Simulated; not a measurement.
# K_i (8-fold void) in KF (Fm-3m), charge 0, part 2 of 2

How does the lattice of KF (Fm-3m) respond to K_i (8-fold void) at charge 0, and which states lie at the filling edge? The model is a cell of 54 host atoms with 1 K put in.

Plane-wave PAW DFT, PBEsol; relaxation and single points of a defect supercell.

So far: Starting point; Geometry, PBEsol.

## 3. Single point

Level of this step: plane-wave PAW DFT, PBEsol; single point of a neutral defect supercell on the structure relaxed with PBEsol; PAW set soft_1.

The relaxed structure is kept and the sampling changed to a 2×2×2 shifted mesh. This run also reports how far each state near the gap is spread, and the spin density at the nuclei.

The sampling is now a 2×2×2 shifted mesh.

The input, q0_M1.point/input.yaml:

```yaml
crystal:
  checkpoint: "../q0_M1.relax.run"
  host: checkpoint
basis:
  ecutwfc: 420
  xc_grid: 2
hamiltonian:
  xc: pbesol
  pseudopotentials: { kind: paw, paw: { folder: soft_1 }, xc_functional: pbe }
kpoints:
  mp_grid: { grid: [2, 2, 2], shift: [0.5, 0.5, 0.5] }
magnetization:
  spin_polarized: true
  initial_magnetization: 1
  spin_locking: { lock_magnetization: hard }
scf:
  occupations: { method: fermi_dirac, width: 0.01 }
  max_iter: 60
output:
  forces: true
  eigenvalues: true
  charged_corrections:
    epsilon: 2.02
    static_epsilon: 6.21
    defect_position: [0.75, 0.75, 0.083333]
  eigenstates: { localisation: true }
  populations: true
  efg: {}
checkpoint:
  read: "../q0_M1.relax.run"
  write: "../q0_M1.point.run"
  compress: false
  write_wavefunctions: false
  write_every: 100000
```

Started as:

```
> dft run input.yaml --threads 4 --pin off --max-ram 7536MiB --backend cpu --events-out ev --progress --plain --runs-dir out
```

Numbers of over 12 decimals in the logs are rounded to 6 here.

The log of the run:

```text
[...]
crystal.checkpoint: the structure is that of <dir>, a `relax` run, at its step 6: its result, under pbesol at a charge of 0 e; 55 atoms read, 0 with a starting moment; crystal.structure_sha256 for this input is
[...]
Crystal: 55 atoms, lattice volume = 1009.949 Å³
Basis set: ecut = 420 eV, 19795 PW (Γ), exchange–correlation on 160×160×160 points (8 copies of the dense FFT grid, shifted against one another)
Bands: 276, of which v1, the nominal top of the filled ones, is band 221 counted from 1 (220 counted from 0)
Symmetry: 1 space group operations
[...]
k-points: 4 of 8 (time reversal used)
[...]
Stability of the state it starts from, as read at its close in the collinear treatment: not read negative (Ritz values of 1 − χ₀K, real part plus size of imaginary part, from 1.1 to 1.8, by its mixing steps under no symmetry); [...]
Starting moments: Σ|m| = 1 μB on 55 of 55 sites; this step starts from the density that it was given
[...]
iter 1 solved again at ethr=9.01e-7 eV; its pass at ethr=3.10e-3 eV (dr2=3.97e-3 eV) is discarded
[...]
SCF iter   8: F=-64128.287947 eV  HF=-64128.287947 eV  |F-HF|=1.37e-9  |Δ(HF+E_count)|=   1.34e-8  Δρ=2.85e-7 (↑2.42e-7 ↓2.85e-7)  dr2=2.64e-9  dr2_m=1.36e-10  M=1.000 μB ∫|m|=1.028 μB  ethr=1.95e-11  ⟨swp⟩=3.0  Hψ=4656  notcnv=0
SCF 1 converged in 8 iterations: F = -64128.287947 eV  dr2 = 2.64e-9
[...]
SCF converged after 8 iterations
[...]
Magnetization: 1.0000 μB (221.0000 up, 220.0000 down)
Absolute magnetization: 1.0309 μB (∫|ρ↑−ρ↓|, with the PAW one-centre terms)
[...]
Per-site moments (μB) at R_I (Å): [(0.0037798, 1.079521), (0.00229893, 1.080443), (0.00295218, 1.098958), [... 52 left out ...]
Free energy (F): -64128.287947 eV
[...]
Internal energy: -64128.287947 eV  (E = F + TS)
E sigma→0 (E₀):  -64128.287947 eV
Fermi energy:    8.221440 (↑ 8.631897, ↓ 4.889547) eV
[...]
--- Forces (eV/Å), atoms counted from 1 ---
  atom   1  K     -0.00013973    -0.00043974    -0.01214950
  atom   2  F      0.00613878     0.00657095    -0.00050982
  [... 10 atoms left out ...]
  atom  13  K      0.00820462    -0.00333926    -0.00379430
  [... 18 atoms left out ...]
  atom  32  F      0.02788572    -0.00928062    -0.00928635
  [... 4 atoms left out ...]
  atom  37  K     -0.00413125     0.00816096    -0.00414593
  [... 6 atoms left out ...]
  atom  44  F     -0.01011038     0.02864196    -0.00997826
  [... 4 atoms left out ...]
  atom  49  K     -0.00225489    -0.00244646    -0.00316766
  atom  50  F      0.01552464     0.01616856     0.01608982
  atom  51  K     -0.00436361    -0.00449385     0.00852285
  [... 2 atoms left out ...]
  atom  54  F     -0.01064879    -0.01051712     0.02912812
  atom  55  K     -0.00516074    -0.00674403    -0.00791444
  max |Σ_I F_I| component: 1.44e-6 eV/Å
--- PAW observables at the nuclei: V_zz in 10²¹ V/m², potentials from the cell's mean, atoms counted from 1 ---
  atom   1  K  V_zz =    -0.420262   η = 0.3201   by run symmetry: allowed
            electrostatic potential = -2064.733162 V   contact ρ = 34985.220599 e/Å³   contact ρ_s (e/Å³): all electrons +0.701264, valence +0.691728
  [... 22 lines on atoms farther from the defect left out ...]
  atom  13  K  V_zz =    +2.982723   η = 0.0075   by run symmetry: allowed
[...]
atom  32  F  V_zz =    -1.090664   η = 0.0191   by run symmetry: allowed
[...]
atom  37  K  V_zz =    +2.986478   η = 0.0070   by run symmetry: allowed
[...]
atom  44  F  V_zz =    -1.091869   η = 0.0194   by run symmetry: allowed
[...]
atom  49  K  V_zz =    +2.981198   η = 0.0010   by run symmetry: allowed
[...]
atom  50  F  V_zz =    -1.098148   η = 0.0025   by run symmetry: allowed
[...]
atom  51  K  V_zz =    +2.988654   η = 0.0069   by run symmetry: allowed
[...]
atom  54  F  V_zz =    -1.093025   η = 0.0201   by run symmetry: allowed
[...]
atom  55  K  V_zz =    -0.107651   η = 0.0763   by run symmetry: allowed
[...]
--- Band table (eV; the first three rows and the last of 8) ---
[...]
[... further k-points left out ...]
--- Löwdin populations: 55 sites ---
  site symbol       q [e]    m [muB]
     0      K      8.1708     0.0294
     1      F      7.7746     0.0030
  [... 10 atoms left out ...]
    12      K      8.1748     0.0516
  [... 18 atoms left out ...]
    31      F      7.7729     0.0048
  [... 4 atoms left out ...]
    36      K      8.1748     0.0516
  [... 6 atoms left out ...]
    43      F      7.7729     0.0048
  [... 4 atoms left out ...]
    48      K      8.1767     0.0533
    49      F      7.7730     0.0049
    50      K      8.1748     0.0517
  [... 2 atoms left out ...]
    53      F      7.7729     0.0048
    54      K      8.1740     0.0660
  spilling = 0.005378 (of n_electrons = 441.000000)
```

Run time: 3.1 min. Hardware: 4 threads of Arm Neoverse V1, shared host; peak memory 5.4 GiB; 12 min of CPU time.

Under PBEsol at a 2×2×2 shifted mesh the largest force component on this structure is 0.03 eV/Å.

States next to the filling edge at the first k-point, on the run's own zero (eigenstates.tsv). The participation number counts the atoms that a state is spread over, of 55; bands count from 0.

| spin | band | energy (eV) | occupation | participation | largest share on | share |
| --- | --- | --- | --- | --- | --- | --- |
| down | 214 | 1.675 | 1.00 | 9.1 | F10 | 0.15 |
| down | 215 | 1.683 | 1.00 | 7.5 | F6 | 0.25 |
| down | 216 | 1.683 | 1.00 | 7.4 | F22 | 0.30 |
| down | 217 | 1.696 | 1.00 | 8.8 | F30 | 0.19 |
| down | 218 | 1.719 | 1.00 | 8.6 | F52 | 0.18 |
| down | 219 | 1.719 | 1.00 | 8.7 | F14 | 0.19 |
| down | 220 | 8.045 | 0.00 | 52.8 | F32 | 0.03 |
| down | 221 | 9.366 | 0.00 | 50.6 | F50 | 0.03 |
| down | 222 | 9.842 | 0.00 | 22.7 | K55 | 0.12 |
| down | 223 | 9.843 | 0.00 | 22.8 | K55 | 0.12 |
| down | 224 | 9.938 | 0.00 | 31.9 | K51 | 0.07 |
| up | 215 | 1.678 | 1.00 | 7.4 | F6 | 0.25 |
| up | 216 | 1.678 | 1.00 | 7.4 | F22 | 0.30 |
| up | 217 | 1.691 | 1.00 | 8.9 | F30 | 0.19 |
| up | 218 | 1.714 | 1.00 | 8.7 | F52 | 0.18 |
| up | 219 | 1.715 | 1.00 | 8.8 | F14 | 0.19 |
| up | 220 | 7.936 | 1.00 | 52.0 | F32 | 0.03 |
| up | 221 | 9.255 | 0.00 | 48.8 | F50 | 0.04 |
| up | 222 | 9.703 | 0.00 | 21.0 | K55 | 0.12 |
| up | 223 | 9.704 | 0.00 | 21.0 | K55 | 0.12 |
| up | 224 | 9.805 | 0.00 | 29.7 | K51 | 0.07 |
| up | 225 | 9.806 | 0.00 | 29.8 | K13 | 0.08 |

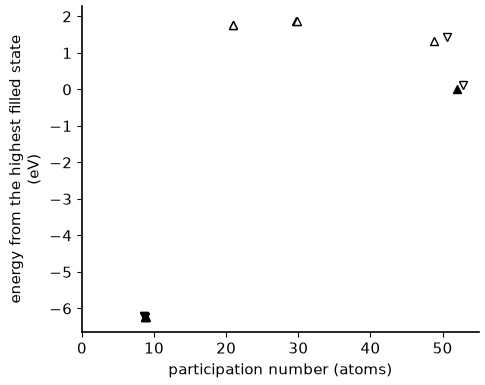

States next to the filling edge at the first k-point: energy against spread. Filled marks are occupied, open marks empty; triangles up and down are the spins.

Löwdin populations of the atoms near the centre, and their excess over far atoms of the same element, which can also hold differences between inequivalent host sites (the log counts sites from 0):

| atom | distance from the centre (Å) | electrons | excess |
| --- | --- | --- | --- |
| K55 | 0.01 | 8.174 | 0.011 |
| F54 | 2.37 | 7.773 | -0.002 |
| F32 | 2.37 | 7.773 | -0.002 |
| F50 | 2.38 | 7.773 | -0.002 |
| F44 | 2.38 | 7.773 | -0.002 |
| K49 | 2.79 | 8.177 | 0.013 |
| K37 | 2.79 | 8.175 | 0.012 |
| K13 | 2.80 | 8.175 | 0.012 |

The atoms' spheres hold 0.16 of the 1 μB, none over 0.01 μB.

Contact couplings A = (2/3) μ0 ge μB gN μN ρs / (2S h), for each element's most abundant magnetic isotope:

| atom | isotope | distance from the centre (Å) | contact spin density (e/Å³) | A (MHz) |
| --- | --- | --- | --- | --- |
| F50 | 19F | 2.38 | 0.517 | 322.2 |
| F44 | 19F | 2.38 | 0.498 | 310.4 |
| F32 | 19F | 2.37 | 0.498 | 310.4 |
| F54 | 19F | 2.37 | 0.498 | 310.4 |
| F30 | 19F | 6.89 | 0.307 | 191.2 |
| F26 | 19F | 4.47 | 0.305 | 190.4 |
| F36 | 19F | 4.47 | 0.305 | 190.4 |
| F48 | 19F | 4.47 | 0.305 | 190.2 |
| F8 | 19F | 4.47 | 0.288 | 179.9 |
| F46 | 19F | 4.47 | 0.288 | 179.8 |

From the caveats of place-levels on the PBEsol run of this state at a 2×2×2 shifted mesh, each cut to its opening words:

- charge 0 (1 μB): a band-filling correction moves a carrier to the host's band edge, which changes its energy by -0.047 eV
- charge 0 (1 μB): its alignment with the host at atomic sites is doubtful: the mean over the far sites moves by -0.1409 eV from their farther parts to their nearer, more than [...]
- charge 0 (1 μB): its displacements don't fall off away from the defect: farther atoms stand 0.031 Å off the host's places
- charge 0 (1 μB): its moments are held at its close (magnetization.spin_locking), by a field of 0.177 eV a Bohr magneton, and its energy and levels are of the state that this [...]

## 4. Results

```
charge                                                                 : 0
total moment                                                           : 1.00 μB, locked in the input
energy gained in the first finished relaxation of this state as set up : 3.86 eV, from the start as set up
largest displacement from the places given at the start                : 0.50 Å
neighbours of K55                                                      : F 2.37, F 2.37, F 2.37, F 2.37, K 2.80, K 2.80, K 2.80, K 2.80 Å
states at the filling edge                                             : highest filled above lowest empty
```

In words: At charge 0 the cell relaxes by 3.86 eV from its start (a figure that depends in part on that start) in its first finished relaxation; after the last one (PBEsol) atoms stand up to 0.50 Å from the places given at the start. place-levels (PBEsol) holds charge 0 at 1 μB, and puts (+1/0) at 6.23 eV (with band filling) and (0/−1) at 6.24 eV (with band filling) above the valence top, with a gap of 6.15 eV. The energy fell by 3.857 eV from the randomly displaced start; against the sites as typed, K51 ends farthest off, by 0.50 Å, once the mean shift is taken out. Under PBEsol at a 2×2×2 shifted mesh, the highest filled level lies above the lowest empty one, over k-points or spin channels, under a smearing of 0.01 eV. Under PBEsol at a 2×2×2 shifted mesh, the place-levels run that reads this state adds a band-filling term of -0.05 eV, which it does where it finds carriers beyond a band edge of the host. Under PBEsol the spin or a carrier reads as spread out; as far as it is, those hyperfine couplings shrink as the cell grows and aren't those of a centre alone. What this leaves open: PBEsol makes the gap too small and tends to spread out bound carriers.

[Logs are printed without paths, hosts, clocks, repeated set-up lines and the standing remarks that a program may print on its own settings, such as how far it seeks lower states.]

[Hosts, paths, dates, database ids (printed as entryN), source tags and the programs' standing remarks are cut or masked in the printed files.]

[A defect's name tells the site on which it was built; relaxed atoms can leave that site.]

[For some hosts the program warned that the k-mesh of the response run may be too coarse for force constants and the static dielectric constant; such warnings are not shown here.]
